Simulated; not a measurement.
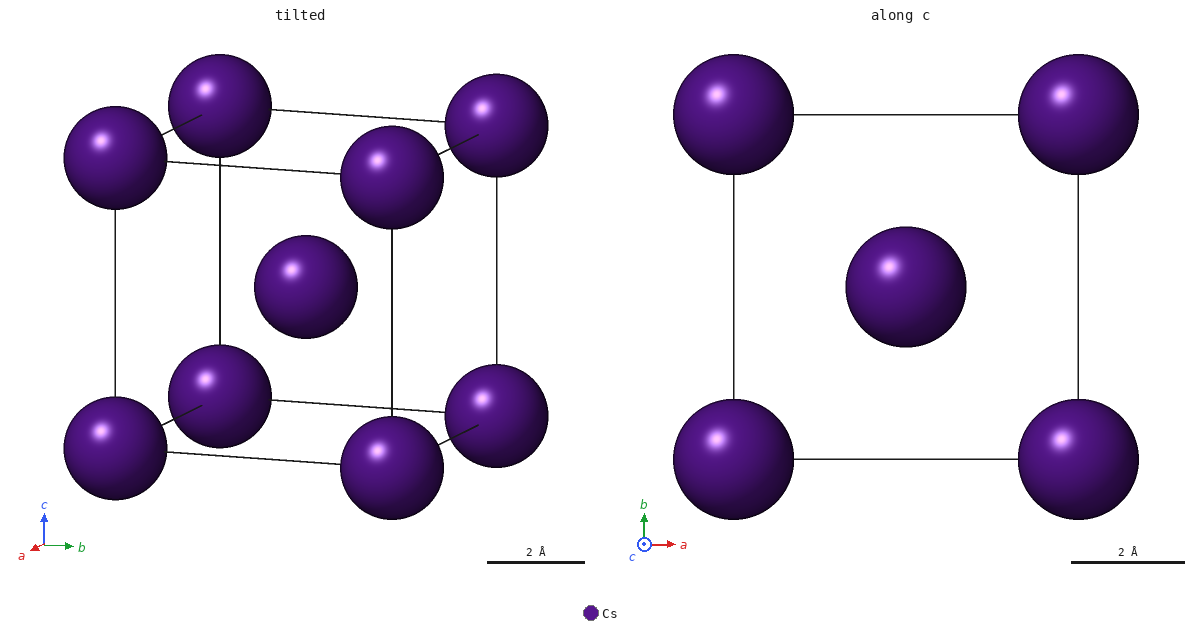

Spheres-only drawing of the structure, looking slightly off an axis and along the c axis. The lines enclose the conventional unit cell; boundary atoms appear with their images.

State composition, symmetry and coordination.

The element is caesium. Space group: Im-3m (No. 229). Lattice: body-centred cubic. The arrangement is known as body-centred cubic (W type). The cell holds two atoms. The Cs atoms are each bonded to eight Cs in a cubic arrangement at about 5.3 Å.

Source of the structure: a measured structure from the Crystallography Open Database. Earlier steps of the study may have refined or changed the cell and positions. The program was used for an electronic-structure calculation on it.

Cost: the run behind this took 9.4 s on 4 threads (processor not recorded). The program was a development build.
